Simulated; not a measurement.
# How the atoms sit in Nb₂C

Nb₂C, orthorhombic, space group Pnma (No. 62), with a = 10.868 Å, b = 3.074 Å and c = 4.948 Å. The picture shows the structure after relaxing cell and atoms with PBEsol.

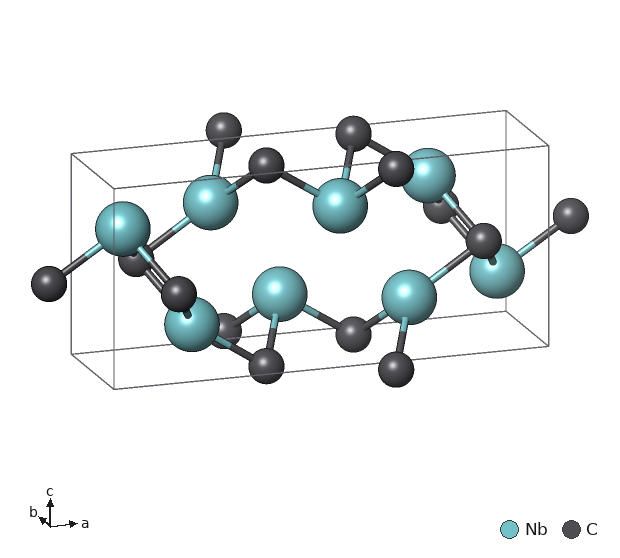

The frame is the conventional cell. Atoms beyond the cell are drawn where they complete the neighbours of those inside.

Around each Nb lie three C, 2.17–2.22 Å away. Each C is bound to six Nb. Taken together, the bonds run through the whole crystal in three dimensions.

The conventional cell holds 4 formula units in 165.3 Å³, which makes a density of 7.95 g/cm³. The structure is taken as given: this run doesn't tell whether it is the form that the compound takes at room conditions.

The run (cell relaxation, PBEsol, Nb2C, 12 atoms, k-mesh 4×12×8, cutoff 420 eV) took 9.7 min on 1 thread of Arm Neoverse V1, shared host.
